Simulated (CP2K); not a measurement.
**C4H4O (furan) at revPBE-D3(BJ)/TZV2P-MOLOPT-PBE-GTH (core potential)**

Aim: the energy change on altering one bond length of C4H4O (furan) at revPBE-D3(BJ)/TZV2P-MOLOPT-PBE-GTH (core potential), from 2 runs. 

The calculation is run with CP2K 2026.2.

**The experiment to reproduce.**

From NIST CCCBDB, for the gas: dipole moment 0.66 D.

The runs below are set against these values where they give the same quantity.

## Step 1: The molecule

C4H4O: 9 atoms, total charge 0, spin state singlet. As SMILES, `c1ccoc1`. The coordinates come from a PBE0-D4/def2-TZVP relaxation.

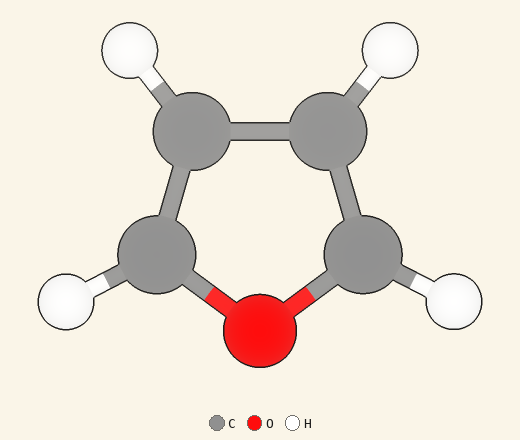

The structure, seen from a chosen angle (carbon grey, oxygen red, hydrogen white).

## Step 2: The energy at revPBE-D3(BJ)/TZV2P-MOLOPT-PBE-GTH (core potential)

Input file calc.inp:

```
&GLOBAL
  PROJECT_NAME calc
  RUN_TYPE ENERGY
  PRINT_LEVEL MEDIUM
&END
&FORCE_EVAL
  METHOD Quickstep
  &DFT
    BASIS_SET_FILE_NAME BASIS_MOLOPT_UZH
    POTENTIAL_FILE_NAME POTENTIAL_UZH
    &QS
      METHOD GPW
      EPS_DEFAULT 1.0E-10
    &END
    &MGRID
      CUTOFF 400
      REL_CUTOFF 50
      NGRIDS 4
    &END
    &POISSON
      PERIODIC NONE
      POISSON_SOLVER MULTIPOLE
    &END
    &SCF
      SCF_GUESS ATOMIC
      EPS_SCF 1.0E-06
      MAX_SCF 30
      &OT
        MINIMIZER DIIS
        PRECONDITIONER FULL_ALL
      &END
      &OUTER_SCF
        EPS_SCF 1.0E-06
        MAX_SCF 8
      &END
    &END
    &XC
      &XC_FUNCTIONAL
        &PBE
          PARAMETRIZATION REVPBE
        &END
      &END
      &VDW_POTENTIAL
        POTENTIAL_TYPE PAIR_POTENTIAL
        &PAIR_POTENTIAL
          TYPE DFTD3(BJ)
          PARAMETER_FILE_NAME dftd3.dat
          REFERENCE_FUNCTIONAL revPBE
          R_CUTOFF 15
        &END
      &END
    &END
    &PRINT
      &MOMENTS
        PERIODIC F
        REFERENCE COM
        MAX_MOMENT 1
      &END
      &MO_CUBES
        NLUMO 5
        NHOMO -1
        WRITE_CUBE F
      &END
      &HIRSHFELD OFF
      &END
    &END
  &END
  &SUBSYS
    &CELL
      ABC 10.2 11.3 9.4
      PERIODIC NONE
    &END
    &COORD
      SCALED T
      C    0.52012255   0.60080973   0.49140957
      C    0.57272059   0.49229646   0.43868617
      C    0.49251471   0.40592478   0.48730319
      O    0.39442647   0.45259735   0.56592021
      C    0.41243627   0.57104867   0.56746277
      H    0.55762255   0.68892478   0.47471809
      H    0.65867157   0.48048230   0.37345213
      H    0.49191667   0.31107522   0.47580319
      H    0.34132843   0.62157080   0.62654787
    &END
    &KIND C
      BASIS_SET TZV2P-MOLOPT-PBE-GTH-q4
      POTENTIAL GTH-PBE-q4
    &END
    &KIND O
      BASIS_SET TZV2P-MOLOPT-PBE-GTH-q6
      POTENTIAL GTH-PBE-q6
    &END
    &KIND H
      BASIS_SET TZV2P-MOLOPT-PBE-GTH-q1
      POTENTIAL GTH-PBE-q1
    &END
  &END
&END
```

On the command line:

```
$ OMP_NUM_THREADS=1 cp2k.psmp -i calc.inp > calc.out 2>&1
```

Log, shortened:

```text
CP2K| version string:                                       CP2K version 2026.2
[...]
 GLOBAL| Method name                                                        CP2K
[...]
 GLOBAL| Run type                                                         ENERGY
[...]
 DFT| Spin restricted Kohn-Sham (RKS) calculation                            RKS
 DFT| Multiplicity                                                             1
[...]
 DFT| Charge                                                                   0
[...]
 FUNCTIONAL| PBE:
[...]
 QS| Method:                                                                 GPW
[...]
 QS| Density cutoff [a.u.]:                                                200.0
[...]
 QS| Relative density cutoff [a.u.]:                                        25.0
[...]
                             - Atoms:                                          9
[...]
                             - Spherical basis functions:                    201
[...]
 Number of electrons:                                                         26
[...]
     1 OT DIIS     0.15E+00    1.3     0.14075947       -37.1500819526 -3.72E+01
[...]
     6 OT DIIS     0.15E+00    1.4     0.00000062       -41.1858244077 -1.79E-10
  *** SCF run converged in     6 steps ***
[...]
  Overlap energy of the core charge distribution:               0.00000307331997
  Self energy of the core charge distribution:               -100.49374699195539
  Core Hamiltonian energy:                                     30.70869708264485
  Hartree energy:                                              40.58913838035757
  Exchange-correlation energy:                                -11.97302674819419
  Dispersion energy:                                           -0.01688920390558
  Total energy:                                               -41.18582440773278
[...]
                     Mulliken Population Analysis
 #  Atom  Element  Kind  Atomic population                           Net charge
       1     C        1          3.968426                              0.031574
       2     C        1          3.970022                              0.029978
       3     C        1          3.775103                              0.224897
       4     O        2          6.423545                             -0.423545
       5     C        1          3.775225                              0.224775
       6     H        3          1.043103                             -0.043103
       7     H        3          1.042537                             -0.042537
       8     H        3          1.001039                             -0.001039
       9     H        3          1.001001                             -0.001001
 # Total charge                             26.000000                 -0.000000
[...]
  Dipole moment [Debye]
    X=  0.4118375E+00 Y=  0.2790684E+00 Z= -0.2512201E+00  Total=      0.5573157
[...]
 WARNING : did not converge in ot_eigensolver
 number of iterations          299  exceeded maximum
 current gradient / target gradient   3.7989408198523547E-004  /    1.0000000000000001E-005
[...]
 HOMO - LUMO gap [eV] :    4.969561
 ENERGY| Total FORCE_EVAL ( QS ) energy [hartree]            -41.185824407732781
[...]
```

Wall time 55 s (1 thread of Arm Neoverse V1, shared host); peak memory 0.84 GiB.

## Step 3: The distorted shape

Input file molecule.inp:

```
&GLOBAL
  PROJECT molecule
  RUN_TYPE ENERGY
  PRINT_LEVEL MEDIUM
&END GLOBAL

&FORCE_EVAL
  METHOD QUICKSTEP
  &DFT
    BASIS_SET_FILE_NAME BASIS_MOLOPT_UZH
    POTENTIAL_FILE_NAME POTENTIAL_UZH
    &QS
      METHOD GPW
      EPS_DEFAULT 1.0E-10
    &END QS
    &MGRID
      CUTOFF 400
      REL_CUTOFF 50
      NGRIDS 4
    &END MGRID
    &POISSON
      PERIODIC NONE
      POISSON_SOLVER MULTIPOLE
    &END POISSON
    &SCF
      SCF_GUESS ATOMIC
      EPS_SCF 1.0E-06
      MAX_SCF 80
      ADDED_MOS 5
      &DIAGONALIZATION
        ALGORITHM STANDARD
      &END DIAGONALIZATION
      &MIXING
        METHOD DIRECT_P_MIXING
        ALPHA 0.4
      &END MIXING
    &END SCF
    &XC
      &XC_FUNCTIONAL
        &PBE
          PARAMETRIZATION REVPBE
        &END PBE
      &END XC_FUNCTIONAL
      &VDW_POTENTIAL
        POTENTIAL_TYPE PAIR_POTENTIAL
        &PAIR_POTENTIAL
          TYPE DFTD3(BJ)
          PARAMETER_FILE_NAME dftd3.dat
          REFERENCE_FUNCTIONAL revPBE
          R_CUTOFF 15
        &END PAIR_POTENTIAL
      &END VDW_POTENTIAL
    &END XC
    &PRINT
      &MOMENTS
        PERIODIC F
        REFERENCE COM
        MAX_MOMENT 1
      &END MOMENTS
      &MO ON
        ENERGIES T
        OCCUPATION_NUMBERS T
        NDIGITS 6
        &EACH
          QS_SCF 0
        &END EACH
        ADD_LAST NUMERIC
      &END MO
      &HIRSHFELD OFF
      &END HIRSHFELD
    &END PRINT
  &END DFT
  &SUBSYS
    &CELL
      ABC 10.6 11.3 9.7
      PERIODIC NONE
    &END CELL
    &COORD
      UNIT bohr
      C      1.2165528     1.3075639    -0.6835461
      C      2.2303908    -1.0096183    -1.6200943
      C      0.6844059    -2.8539910    -0.7564895
      O     -1.2062651    -1.8573494     0.6400181
      C     -0.8591224     0.6720490     0.6674191
      H      1.9393730     3.1891642    -0.9800441
      H      3.8871137    -1.2618967    -2.7788744
      H      0.6728786    -4.8793995    -0.9607689
      H     -2.9150915     2.2903481     2.2417821
    &END COORD
    &TOPOLOGY
      &CENTER_COORDINATES
      &END CENTER_COORDINATES
    &END TOPOLOGY
    &KIND C
      BASIS_SET TZV2P-MOLOPT-PBE-GTH-q4
      POTENTIAL GTH-PBE-q4
    &END KIND
    &KIND O
      BASIS_SET TZV2P-MOLOPT-PBE-GTH-q6
      POTENTIAL GTH-PBE-q6
    &END KIND
    &KIND H
      BASIS_SET TZV2P-MOLOPT-PBE-GTH-q1
      POTENTIAL GTH-PBE-q1
    &END KIND
  &END SUBSYS
&END FORCE_EVAL
```

On the command line:

```
$ OMP_NUM_THREADS=1 cp2k.psmp -i molecule.inp > molecule.out 2>&1
```

Log, shortened:

```text
CP2K| version string:                                       CP2K version 2026.2
[...]
 GLOBAL| Method name                                                        CP2K
[...]
 GLOBAL| Run type                                                         ENERGY
[...]
 DFT| Spin restricted Kohn-Sham (RKS) calculation                            RKS
 DFT| Multiplicity                                                             1
[...]
 DFT| Charge                                                                   0
[...]
 FUNCTIONAL| PBE:
[...]
 QS| Method:                                                                 GPW
[...]
 QS| Density cutoff [a.u.]:                                                200.0
[...]
 QS| Relative density cutoff [a.u.]:                                        25.0
[...]
                             - Atoms:                                          9
[...]
                             - Spherical basis functions:                    201
[...]
 Number of electrons:                                                         26
[...]
     1 P_Mix/Diag. 0.40E+00    1.3     0.75733467       -40.8626087176 -4.09E+01
[...]
    18 DIIS/Diag.  0.82E-06    1.4     0.00000071       -41.1091238777 -2.32E-12
  *** SCF run converged in    18 steps ***
[...]
  Overlap energy of the core charge distribution:               0.00000262082520
  Self energy of the core charge distribution:               -100.49374699195539
  Core Hamiltonian energy:                                     30.38213179692560
  Hartree energy:                                              40.86029084836970
  Exchange-correlation energy:                                -11.84022339321797
  Dispersion energy:                                           -0.01757875860817
  Total energy:                                               -41.10912387766104
[...]
  Dipole moment [Debye]
    X=  0.5703358E+00 Y=  0.1276997E+00 Z= -0.3764506E+00  Total=      0.6952015
 ENERGY| Total FORCE_EVAL ( QS ) energy [hartree]            -41.109123877661041
[...]
```

Run time: 27 s. Hardware: 1 thread of Arm Neoverse V1, shared host; peak memory 0.86 GiB.

## Step 4: Outcome

At revPBE-D3(BJ)/TZV2P-MOLOPT-PBE-GTH (core potential):

| quantity | value |
| --- | --- |
| first shape: total energy | -41.18582 Eh |
| first shape: dipole moment | 0.56 D |
| first shape: HOMO energy | -5.58 eV |
| first shape: LUMO energy | -0.61 eV |
| first shape: HOMO–LUMO gap | 4.97 eV |
| first shape: dispersion energy | -44.34 kJ/mol |
| distorted shape: total energy | -41.10912 Eh |
| distorted shape: dipole moment | 0.70 D |
| distorted shape: HOMO energy | -5.65 eV |
| distorted shape: LUMO energy | -1.55 eV |
| distorted shape: HOMO–LUMO gap | 4.10 eV |
| distorted shape: dispersion energy | -46.15 kJ/mol |
| energy change with the C5–H9 bond stretched from 1.077 to 1.616 Å | 2.087 eV |

**Reading.** With the C5–H9 bond stretched from 1.077 to 1.616 Å the energy rises by 2.09 eV (48 kcal/mol). The first shape isn't relaxed at this level, so the change isn't measured from a minimum. The measured dipole moment is 0.66 D (NIST CCCBDB); the computed value is 0.10 D (16 %) too low.
